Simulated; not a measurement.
# TiCl₂O (triplet): from a generated start to a stationary point

Where does this start of TiCl₂O (triplet) end when it is relaxed?

Computed with an electronic-structure code, Gaussian basis. Level: UKS PBE0/def2-TZVP.

## (1) The system as given

4 atoms, charge 0, spin multiplicity 3.

Atoms are counted from 1 here; the program's logs count them from 0.

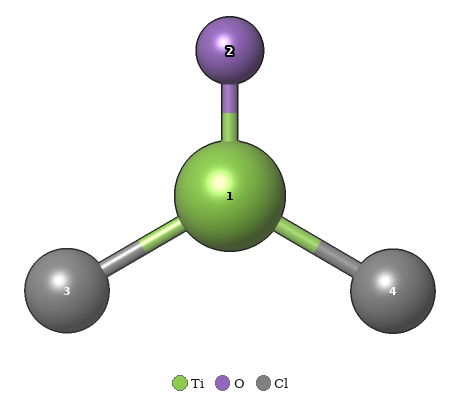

As it starts; titanium green, oxygen purple, chlorine grey; atoms are numbered from 1 in the order of the file.

The start was built by rule and, where that kept it together, relaxed with GFN2-xTB. Sticks and bond lists go by distance. 

## (2) Relaxation

in.yaml reads:

```yaml
crystal:
  periodic: [false, false, false]
  atoms:
    - {symbol: Ti, position_ang: [0.371782, 0.002358, -0.011820]}
    - {symbol: O, position_ang: [2.023168, 0.012833, -0.064323]}
    - {symbol: Cl, position_ang: [-0.719204, 1.842451, 0.022635]}
    - {symbol: Cl, position_ang: [-0.695783, -1.851427, 0.022352]}
basis:
  gaussian: {orbitals: def2-TZVP}
magnetization: {spin_polarized: true, initial_magnetization: 2}
hamiltonian: {xc: pbe0}
relax: {f_tol: 0.004, max_steps: 80}
```

Run with:

```bash
dft run in.yaml --threads 1 --pin off --events-out ev --progress --plain --max-ram 2176MiB
```

Standard output:

```text
Functional definition: PBE0
  name "PBE0"
  cite "Adamo & Barone, J. Chem. Phys. 110, 6158 (1999) doi:10.1063/1.478522"
  cite "Perdew, Burke & Ernzerhof, Phys. Rev. Lett. 77, 3865 (1996) doi:10.1103/PhysRevLett.77.3865"
  parent pbe
  parameter a = 0.25
  parameter kappa = 0.804
  parameter beta = 0.06672455060314922
  exchange = (1 - a)*pbe_x(kappa = kappa, mu = beta*pi^2/3) + a*exact_x
  correlation = pbe_c(beta = beta)
1153 factors; their error is unknown
mean field evaluation 1: about -50183.2448 eV, gradient 5.1e1 eV
mean field evaluation 2: about -50039.7782 eV, gradient 1.5e2 eV
mean field evaluation 4: about -50191.1287 eV, gradient 3.0e1 eV
mean field evaluation 8: about -50194.9349 eV, gradient 4.5e-1 eV
mean field evaluation 16: about -50195.1402 eV, gradient 1.7e-3 eV
mean field evaluation 32: about -50195.1179 eV, gradient 2.1e0 eV
mean field -50195.14019626 eV, -1844.6373787245 hartree, gradient 1.4e-5 eV, S^2 2.007103; 3 other end points of the search recorded, 0 dependent functions left out
the calculation of the forces begins
reference -50195.14023314 eV, -1844.6373800800 hartree; 33, 31 occupied and 117, 119 virtual orbitals, 1153 factors
relax step   1: F+E_penalty+E_count = -50195.14019626 eV  Δ(F+E_penalty+E_count) = +0.000e0 eV  max|allowed force component| = 5.785e0 eV/Å  Δτ_max = 0.0000 Å  (114 SCF iters, accepted)
these checks for a lower state are left out or cut short: starts, cluster_reference, orbital_swaps, neighbouring_geometries, increment
1153 factors; their error is unknown
mean field -50195.57395464 eV, -1844.6533190509 hartree, gradient 1.9e-6 eV, S^2 2.005864; 0 other end points of the search recorded, 0 dependent functions left out
the calculation of the forces begins
reference -50195.57399046 eV, -1844.6533203673 hartree; 33, 31 occupied and 117, 119 virtual orbitals, 1153 factors
relax step   2: F+E_penalty+E_count = -50195.57395464 eV  Δ(F+E_penalty+E_count) = -4.338e-1 eV  max|allowed force component| = 2.719e0 eV/Å  Δτ_max = 0.0998 Å  (72 SCF iters, accepted)
these checks for a lower state are left out or cut short: starts, cluster_reference, orbital_swaps, neighbouring_geometries, increment
1153 factors; their error is unknown
mean field evaluation 64: about -50195.6870 eV, gradient 1.9e-5 eV
mean field -50195.68698322 eV, -1844.6574727746 hartree, gradient 7.5e-6 eV, S^2 2.005199; 0 other end points of the search recorded, 0 dependent functions left out
the calculation of the forces begins
reference -50195.68701876 eV, -1844.6574740809 hartree; 33, 31 occupied and 117, 119 virtual orbitals, 1153 factors
relax step   3: F+E_penalty+E_count = -50195.68698322 eV  Δ(F+E_penalty+E_count) = -1.130e-1 eV  max|allowed force component| = 5.314e-1 eV/Å  Δτ_max = 0.0519 Å  (67 SCF iters, accepted)
these checks for a lower state are left out or cut short: starts, cluster_reference, orbital_swaps, neighbouring_geometries, increment
1153 factors; their error is unknown
mean field -50195.69286857 eV, -1844.6576890573 hartree, gradient 4.0e-6 eV, S^2 2.005122; 0 other end points of the search recorded, 0 dependent functions left out
the calculation of the forces begins
reference -50195.69290413 eV, -1844.6576903640 hartree; 33, 31 occupied and 117, 119 virtual orbitals, 1153 factors
relax step   4: F+E_penalty+E_count = -50195.69286857 eV  Δ(F+E_penalty+E_count) = -5.885e-3 eV  max|allowed force component| = 4.132e-2 eV/Å  Δτ_max = 0.0164 Å  (63 SCF iters, accepted)
these checks for a lower state are left out or cut short: starts, cluster_reference, orbital_swaps, neighbouring_geometries, increment
1153 factors; their error is unknown
mean field evaluation 96: about -50195.6933 eV, gradient 8.2e-6 eV
mean field -50195.69334899 eV, -1844.6577067125 hartree, gradient 8.2e-6 eV, S^2 2.005105; 0 other end points of the search recorded, 0 dependent functions left out
the calculation of the forces begins
reference -50195.69338457 eV, -1844.6577080200 hartree; 33, 31 occupied and 117, 119 virtual orbitals, 1153 factors
relax step   5: F+E_penalty+E_count = -50195.69334899 eV  Δ(F+E_penalty+E_count) = -4.804e-4 eV  max|allowed force component| = 1.894e-2 eV/Å  Δτ_max = 0.0122 Å  (68 SCF iters, accepted)
these checks for a lower state are left out or cut short: starts, cluster_reference, orbital_swaps, neighbouring_geometries, increment
1153 factors; their error is unknown
mean field -50195.69342589 eV, -1844.6577095383 hartree, gradient 8.1e-6 eV, S^2 2.005100; 0 other end points of the search recorded, 0 dependent functions left out
the calculation of the forces begins
reference -50195.69346147 eV, -1844.6577108461 hartree; 33, 31 occupied and 117, 119 virtual orbitals, 1153 factors
relax step   6: F+E_penalty+E_count = -50195.69342589 eV  Δ(F+E_penalty+E_count) = -7.689e-5 eV  max|allowed force component| = 6.938e-4 eV/Å  Δτ_max = 0.0065 Å  (67 SCF iters, accepted)
1153 factors; their error is unknown
mean field evaluation 128: about -50195.6934 eV, gradient 1.1e-2 eV
mean field -50195.69342589 eV, -1844.6577095383 hartree, gradient 8.1e-6 eV, S^2 2.005100; 4 other end points of the search recorded, 0 dependent functions left out
the calculation of the forces begins
reference -50195.69346147 eV, -1844.6577108461 hartree; 33, 31 occupied and 117, 119 virtual orbitals, 1153 factors
Total energy: -50195.69346147 eV, -1844.6577108461 hartree
Atom 0 at     0.292458     0.001855    -0.009298 Å, force     0.000336     0.000002    -0.000011 eV/Å
Atom 1 at     2.120067     0.013447    -0.067404 Å, force     0.000161     0.000001    -0.000005 eV/Å
Atom 2 at    -0.728681     1.951179     0.022923 Å, force    -0.000244    -0.000694     0.000008 eV/Å
Atom 3 at    -0.703881    -1.960266     0.022623 Å, force    -0.000253     0.000691     0.000008 eV/Å
Dipole moment:    -0.006280    -0.000040     0.000200 e Å
```

Run time: 2.2 min. Hardware: 1 thread of Intel Xeon 6975P-C, shared host; peak memory 0.72 GiB.

The steps of the relaxation:

```tsv
step	energy from step 1 (eV)	largest force component (eV/Å)
1	0.0000	5.7849
2	-0.4338	2.7194
3	-0.5468	0.5314
4	-0.5527	0.0413
5	-0.5532	0.0189
6	-0.5532	0.0007
```

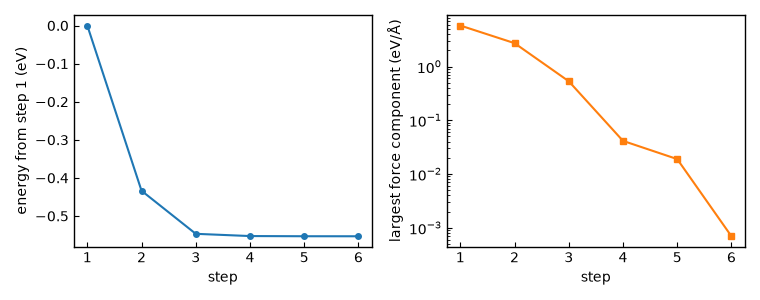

Energy and force, step by step.

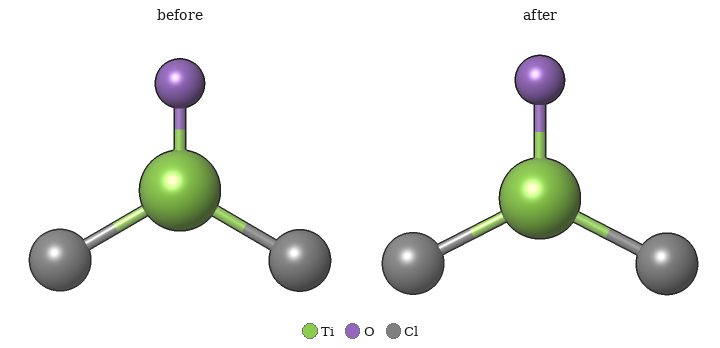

Before and after, at one scale.

Distances of close pairs at the start and the end, largest changes first:

```tsv
bond	before (Å)	after (Å)	change (Å)
Ti1–O2	1.652	1.829	+0.176
Ti1–Cl4	2.139	2.201	+0.061
Ti1–Cl3	2.139	2.201	+0.061
```

Mulliken charges at the end point, from the report:

```tsv
atom	value (e)
Ti1	1.14
O2	-0.39
Cl3	-0.38
Cl4	-0.38
```

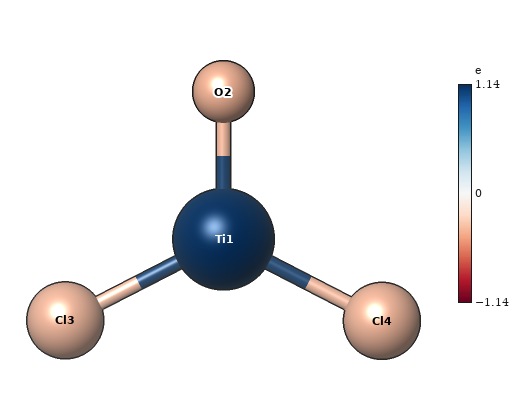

Mulliken charges at the end point, from the report, as colours on the atoms.

At the end: Bond lengths: Ti1–O2 1.829 Å, Ti1–Cl3 2.201 Å, Ti1–Cl4 2.201 Å. Angles: O2–Ti1–Cl3 117.3°, O2–Ti1–Cl4 117.3°, Cl3–Ti1–Cl4 125.4°.

## (3) Results

```
                  quantity           value
                     steps               6
             energy gained        0.553 eV
shift from the start (rms)         0.099 Å
              total energy  -50195.6935 eV
             dipole moment          0.03 D
                      ⟨S²⟩           2.005
```

In words: The bonds of the start are those of the end. Ti1–O2 went from 1.652 to 1.829 Å. No vibrations were run, so this is a stationary point, not a proven minimum, and this spin need not be the ground state's.
